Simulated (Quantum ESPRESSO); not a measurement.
## BN (P6_3/mmc): a volume series of phonon spectra

Wanted: mode Grüneisen parameters of BN and a free-energy fit over volumes.

Experimental results on record:
- volume expansion coefficient 39.6 1e-6/K near room temperature (given in “Anisotropic thermo-mechanical response of layered hexagonal boron nitride and black phosphorus: application as a simultaneous pressure and temperature sensor”, 2023, arxiv:2307.07533)

Main program and level: Quantum ESPRESSO 7.5; DFT PBE, scalar-relativistic, plane waves, GBRV ultrasoft pseudopotentials.

The experiments to compare with:

“Anisotropic thermo-mechanical response of layered hexagonal boron nitride and black phosphorus: application as a simultaneous pressure and temperature sensor” (2023, arxiv:2307.07533) reports for BN, hexagonal layered, AA' stacking, by synchrotron powder XRD, Le Bail (commercial high-purity powder, 300 K): lattice constant a (a at 300 K) 2.5069 ± 0.0002 Å [300 K value from polynomial fit to temperature-dependent data]; lattice constant c (c at 300 K) 6.6706 ± 0.0007 Å [300 K value from linear fit to temperature-dependent data].

The database entry behind the starting cell differs from later determinations by our own check (about 0.3 % short, minor phase), so it need not match the best structure at ambient conditions.

## (1) The structure

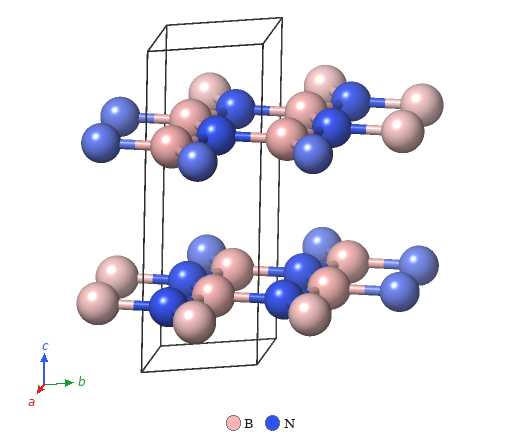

The starting structure, seen slightly off an axis (boron pink, nitrogen blue). 2×2×1 cells are drawn. Some periodic images of atoms are drawn too.

## (2) Probe on a coarse mesh

A cheap single point shows whether the cell is a metal or an insulator and how far it is from rest; that sets the k-mesh and the occupations of what follows.

probe.in reads:

```
&control
   calculation = 'scf'
   prefix = 'x'
   outdir = './tmp'
   pseudo_dir = './pseudo'
   tprnfor = .true.
   tstress = .true.
   verbosity = 'high'
/
&system
   ibrav = 0
   nat = 4
   ntyp = 2
   ecutwfc = 45.0
   ecutrho = 270.0
   occupations = 'smearing'
   smearing = 'gaussian'
   degauss = 0.01
/
&electrons
   conv_thr = 1.0d-07
   mixing_beta = 0.7
   electron_maxstep = 100
/
ATOMIC_SPECIES
 B      10.8100  B.upf
 N      14.0070  N.upf
CELL_PARAMETERS angstrom
     2.498240000    0.000000000    0.000000000
    -1.249120000    2.163539305    0.000000000
     0.000000000    0.000000000    6.635700000
ATOMIC_POSITIONS crystal
 B      0.333333333   0.666666667   0.250000000
 B      0.666666667   0.333333333   0.750000000
 N      0.333333333   0.666666667   0.750000000
 N      0.666666667   0.333333333   0.250000000
K_POINTS automatic
 9 9 4 0 0 0
```

On the command line:

```sh
OMP_NUM_THREADS=1 mpirun -n 8 pw.x -nk 8 -in probe.in > probe.out
```

The log of the run:

```text
Program PWSCF v.7.5

     This program is part of the open-source Quantum ESPRESSO suite
     for quantum simulation of materials; please cite
         "P. Giannozzi et al., J. Phys.:Condens. Matter 21 395502 (2009);
         "P. Giannozzi et al., J. Phys.:Condens. Matter 29 465901 (2017);
         "P. Giannozzi et al., J. Chem. Phys. 152 154105 (2020);
     in publications or presentations arising from this work. More details at

     Message from routine setup:
     using ibrav=0 with symmetry is DISCOURAGED, use correct ibrav instead

     G-vector sticks info
     --------------------
     sticks:   dense  smooth     PW     G-vecs:    dense   smooth      PW
     Sum         421     283     85                18101     9887    1795

     Using Slab Decomposition

     bravais-lattice index     =            0
     lattice parameter (alat)  =       4.7210  a.u.
     unit-cell volume          =     242.0373 (a.u.)^3
     number of atoms/cell      =            4
     number of atomic types    =            2
     number of electrons       =        16.00
     number of Kohn-Sham states=           12
     kinetic-energy cutoff     =      45.0000  Ry
     charge density cutoff     =     270.0000  Ry
     scf convergence threshold =      1.0E-07
     mixing beta               =       0.7000
     number of iterations used =            8  plain     mixing
     Exchange-correlation= SLA  PW   PBE  PBE
                           (   1   4   3   4   0   0   0)

     celldm(1)=   4.720989  celldm(2)=   0.000000  celldm(3)=   0.000000
     celldm(4)=   0.000000  celldm(5)=   0.000000  celldm(6)=   0.000000

     crystal axes: (cart. coord. in units of alat)
               a(1) = (   1.000000   0.000000   0.000000 )
               a(2) = (  -0.500000   0.866025   0.000000 )
               a(3) = (   0.000000   0.000000   2.656150 )

     reciprocal axes: (cart. coord. in units 2 pi/alat)
               b(1) = (  1.000000  0.577350 -0.000000 )
               b(2) = (  0.000000  1.154701  0.000000 )
               b(3) = (  0.000000 -0.000000  0.376485 )

     PseudoPot. # 1 for B  read from file:
     ./pseudo/B.upf
     Pseudo is Ultrasoft + core correction, Zval =  3.0
     Using radial grid of  781 points,  4 beta functions with:
                l(1) =   0
                l(2) =   0
                l(3) =   1
                l(4) =   1
     Q(r) pseudized with  8 coefficients,  rinner =    1.100   1.100   1.100

     PseudoPot. # 2 for N  read from file:
     ./pseudo/N.upf
     Pseudo is Ultrasoft + core correction, Zval =  5.0
     Using radial grid of  729 points,  4 beta functions with:
                l(1) =   0
                l(2) =   0
                l(3) =   1
                l(4) =   1
     Q(r) pseudized with  8 coefficients,  rinner =    0.900   0.900   0.900

     atomic species   valence    mass     pseudopotential
     B                 3.00    10.81000     B ( 1.00)
     N                 5.00    14.00700     N ( 1.00)

     24 Sym. Ops., with inversion, found (12 have fractional translation)

                                    s                        frac. trans.

      isym =  1     identity

 cryst.   s( 1) = (     1          0          0      )
                  (     0          1          0      )
                  (     0          0          1      )

 cart.    s( 1) = (  1.0000000  0.0000000  0.0000000 )
                  (  0.0000000  1.0000000  0.0000000 )
                  (  0.0000000  0.0000000  1.0000000 )

      isym =  2     180 deg rotation - cart. axis [0,0,1]

 cryst.   s( 2) = (    -1          0          0      )    f =(  0.0000000 )
                  (     0         -1          0      )       (  0.0000000 )
                  (     0          0          1      )       ( -0.5000000 )

 cart.    s( 2) = ( -1.0000000  0.0000000  0.0000000 )    f =(  0.0000000 )
                  (  0.0000000 -1.0000000  0.0000000 )       (  0.0000000 )
                  (  0.0000000  0.0000000  1.0000000 )       ( -1.3280750 )

      isym =  3     180 deg rotation - cart. axis [0,1,0]

 cryst.   s( 3) = (    -1          0          0      )    f =(  0.0000000 )
                  (     1          1          0      )       (  0.0000000 )
                  (     0          0         -1      )       (  0.5000000 )

 cart.    s( 3) = ( -1.0000000  0.0000000  0.0000000 )    f =(  0.0000000 )
                  (  0.0000000  1.0000000  0.0000000 )       (  0.0000000 )
                  (  0.0000000  0.0000000 -1.0000000 )       (  1.3280750 )

      isym =  4     180 deg rotation - cart. axis [1,0,0]

 cryst.   s( 4) = (     1          0          0      )
                  (    -1         -1          0      )
                  (     0          0         -1      )

 cart.    s( 4) = (  1.0000000  0.0000000  0.0000000 )
                  (  0.0000000 -1.0000000  0.0000000 )
                  (  0.0000000  0.0000000 -1.0000000 )

      isym =  5      60 deg rotation - cryst. axis [0,0,1]

 cryst.   s( 5) = (     1          1          0      )    f =(  0.0000000 )
                  (    -1          0          0      )       (  0.0000000 )
                  (     0          0          1      )       ( -0.5000000 )

 cart.    s( 5) = (  0.5000000 -0.8660254  0.0000000 )    f =(  0.0000000 )
                  (  0.8660254  0.5000000  0.0000000 )       (  0.0000000 )
                  (  0.0000000  0.0000000  1.0000000 )       ( -1.3280750 )

      isym =  6      60 deg rotation - cryst. axis [0,0,-1]

 cryst.   s( 6) = (     0         -1          0      )    f =(  0.0000000 )
                  (     1          1          0      )       ( -0.0000000 )
                  (     0          0          1      )       ( -0.5000000 )

 cart.    s( 6) = (  0.5000000  0.8660254  0.0000000 )    f =(  0.0000000 )
                  ( -0.8660254  0.5000000  0.0000000 )       ( -0.0000000 )
                  (  0.0000000  0.0000000  1.0000000 )       ( -1.3280750 )

      isym =  7     120 deg rotation - cryst. axis [0,0,1]

 cryst.   s( 7) = (     0          1          0      )
                  (    -1         -1          0      )
                  (     0          0          1      )

 cart.    s( 7) = ( -0.5000000 -0.8660254  0.0000000 )
                  (  0.8660254 -0.5000000  0.0000000 )
                  (  0.0000000  0.0000000  1.0000000 )

      isym =  8     120 deg rotation - cryst. axis [0,0,-1]

 cryst.   s( 8) = (    -1         -1          0      )
                  (     1          0          0      )
                  (     0          0          1      )

 cart.    s( 8) = ( -0.5000000  0.8660254  0.0000000 )
[...]
k = 0.1111 0.4491 0.0000 (  1237 PWs)   bands (ev):

[...]
k = 0.1111 0.4491 0.0941 (  1240 PWs)   bands (ev):

[...]
k = 0.1111 0.4491-0.1882 (  1232 PWs)   bands (ev):

[...]
k = 0.1111 0.5774 0.0000 (  1245 PWs)   bands (ev):

[...]
k = 0.1111 0.5774 0.0941 (  1238 PWs)   bands (ev):

[...]
k = 0.1111 0.5774-0.1882 (  1242 PWs)   bands (ev):

[...]
k = 0.2222 0.3849 0.0000 (  1241 PWs)   bands (ev):

[...]
k = 0.2222 0.3849 0.0941 (  1241 PWs)   bands (ev):

[...]
occupation numbers
[...]
k = 0.2222 0.3849-0.1882 (  1238 PWs)   bands (ev):

[...]
occupation numbers
[...]
k = 0.2222 0.5132 0.0000 (  1243 PWs)   bands (ev):

[...]
occupation numbers
[...]
k = 0.2222 0.5132 0.0941 (  1242 PWs)   bands (ev):

[...]
occupation numbers
[...]
k = 0.2222 0.5132-0.1882 (  1244 PWs)   bands (ev):

    -9.5391  -9.5391  -3.3836  -3.3836  -1.3330  -1.3330   4.2296   4.2296
     9.8422   9.8422  17.1998  17.1998

     occupation numbers
     1.0000   1.0000   1.0000   1.0000   1.0000   1.0000   1.0000   1.0000
     0.0000   0.0000   0.0000   0.0000

          k = 0.3333 0.5774 0.0000 (  1251 PWs)   bands (ev):

    -9.2028  -9.2028  -3.2385  -3.0785  -2.3682  -2.3682   4.7008   4.7008
     9.6727   9.6727  15.5885  18.0755

     occupation numbers
     1.0000   1.0000   1.0000   1.0000   1.0000   1.0000   1.0000   1.0000
     0.0000   0.0000   0.0000   0.0000

          k = 0.3333 0.5774 0.0941 (  1248 PWs)   bands (ev):

    -9.2026  -9.2026  -3.2156  -3.1024  -2.3716  -2.3716   4.7402   4.7402
     9.5640   9.5640  15.9112  18.3958

     occupation numbers
     1.0000   1.0000   1.0000   1.0000   1.0000   1.0000   1.0000   1.0000
     0.0000   0.0000   0.0000   0.0000

          k = 0.3333 0.5774-0.1882 (  1260 PWs)   bands (ev):

    -9.2025  -9.2025  -3.1595  -3.1595  -2.3752  -2.3752   4.7808   4.7808
     9.4569   9.4569  16.8221  16.8222

     occupation numbers
     1.0000   1.0000   1.0000   1.0000   1.0000   1.0000   1.0000   1.0000
     0.0000   0.0000   0.0000   0.0000

     the Fermi energy is     6.9455 ev

!    total energy              =     -53.44005705 Ry
     estimated scf accuracy    <          1.0E-08 Ry
     smearing contrib. (-TS)   =      -0.00000000 Ry
     internal energy E=F+TS    =     -53.44005705 Ry

     The total energy is F=E-TS. E is the sum of the following terms:
     one-electron contribution =     -16.17661193 Ry
     hartree contribution      =      16.46843785 Ry
     xc contribution           =     -16.98761682 Ry
     ewald contribution        =     -36.74426616 Ry

     convergence has been achieved in   7 iterations

     Forces acting on atoms (cartesian axes, Ry/au):

     atom    1 type  1   force =     0.00000000    0.00000000   -0.00000000
     atom    2 type  1   force =     0.00000000   -0.00000000    0.00000000
     atom    3 type  2   force =     0.00000000    0.00000000   -0.00000000
     atom    4 type  2   force =     0.00000000    0.00000000    0.00000000
     The non-local contrib.  to forces
     atom    1 type  1   force =    -0.00000000    0.00000000    0.00000000
     atom    2 type  1   force =     0.00000000    0.00000000    0.00000000
     atom    3 type  2   force =    -0.00000000    0.00000000    0.00000000
     atom    4 type  2   force =     0.00000000   -0.00000000    0.00000000
     The ionic contribution  to forces
     atom    1 type  1   force =     0.00000002   -0.00000001   -0.00000000
     atom    2 type  1   force =    -0.00000002    0.00000001    0.00000000
     atom    3 type  2   force =     0.00000002   -0.00000001    0.00000000
     atom    4 type  2   force =    -0.00000002    0.00000001    0.00000000
     The local contribution  to forces
     atom    1 type  1   force =    -0.00000000    0.00000000    0.00000000
     atom    2 type  1   force =     0.00000001   -0.00000000    0.00000000
     atom    3 type  2   force =     0.00000002   -0.00000001   -0.00000001
     atom    4 type  2   force =    -0.00000006    0.00000003   -0.00000001
     The core correction contribution to forces
[...]
The Hubbard contrib.    to forces
     atom    1 type  1   force =     0.00000000    0.00000000    0.00000000
     atom    2 type  1   force =     0.00000000    0.00000000    0.00000000
     atom    3 type  2   force =     0.00000000    0.00000000    0.00000000
     atom    4 type  2   force =     0.00000000    0.00000000    0.00000000
     The SCF correction term to forces
     atom    1 type  1   force =     0.00000000   -0.00000000    0.00000000
     atom    2 type  1   force =    -0.00000000    0.00000000    0.00000000
     atom    3 type  2   force =     0.00000000   -0.00000000   -0.00000000
     atom    4 type  2   force =    -0.00000000    0.00000000   -0.00000000

     Total force =     0.000000     Total SCF correction =     0.000000

     Computing stress (Cartesian axis) and pressure

          total   stress  (Ry/bohr**3)                   (kbar)     P=       48.96
   0.00039725  -0.00000000   0.00000000           58.44       -0.00        0.00
   0.00000000   0.00039725   0.00000000            0.00       58.44        0.00
   0.00000000   0.00000000   0.00020387            0.00        0.00       29.99

     kinetic stress (kbar)  11728.23      0.00      0.00
                                0.00  11728.23     -0.00
                                0.00      0.00  13023.39

     local   stress (kbar) -20753.27     -0.00      0.00
                               -0.00 -20753.27      0.00
                                0.00      0.00  18933.07

     nonloc. stress (kbar)   2538.92     -0.00      0.00
                               -0.00   2538.92      0.00
                                0.00      0.00   2484.25

     hartree stress (kbar)   7469.84     -0.00     -0.00
                               -0.00   7469.84     -0.00
                               -0.00     -0.00  -4930.52

     exc-cor stress (kbar)  -1630.60      0.00      0.00
                                0.00  -1630.60      0.00
                                0.00      0.00  -1740.42

     corecor stress (kbar)  -1347.41     -0.00     -0.00
                               -0.00  -1347.41     -0.00
                               -0.00     -0.00  -1301.96

     ewald   stress (kbar)   2052.72      0.00      0.00
                                0.00   2052.72     -0.00
                                0.00     -0.00 -26437.82

     hubbard stress (kbar)      0.00      0.00      0.00
                                0.00      0.00      0.00
                                0.00      0.00      0.00

     DFT-D   stress (kbar)      0.00      0.00      0.00
[...]
XDM     stress (kbar)      0.00      0.00      0.00
[...]
dft-nl  stress (kbar)      0.00      0.00      0.00
                                0.00      0.00      0.00
                                0.00      0.00      0.00

     TS-vdW  stress (kbar)      0.00      0.00      0.00
                                0.00      0.00      0.00
                                0.00      0.00      0.00

     MDB     stress (kbar)      0.00      0.00      0.00
                                0.00      0.00      0.00
                                0.00      0.00      0.00

     3D-RISM stress (kbar)      0.00      0.00      0.00
                                0.00      0.00      0.00
                                0.00      0.00      0.00

     Writing all to output data dir ./tmp/x.save/ :
     XML data file, charge density, pseudopotentials, collected wavefunctions

   JOB DONE.
```

The job ended after 2.2 s (8 MPI ranks of Arm Neoverse V1, shared host; 17 s of CPU time).

This step gave:

| Property | Result |
| --- | --- |
| volume per atom | 8.967 Å³ |
| pressure | 4.896 GPa |
| gap on the k-mesh | 4.420 eV |

The start is under 4.9 GPa at this level and looks like an insulator or semiconductor on this mesh.

(Continued in part 2 of 9.)

[Logs are printed without paths, hosts, clocks, repeated set-up lines and the standing remarks that a program may print on its own settings, such as how far it seeks lower states.]

[Hosts, paths, dates, database ids (printed as entryN), source tags and the programs' standing remarks are cut or masked in the printed files.]

[A step with changed settings may run another functional than the one named; its input shows which.]

[Pressures of single members of a volume series are the stress at the run's cutoff; with an incomplete basis they can lie off −dE/dV of the same runs, and they are not shown converged.]
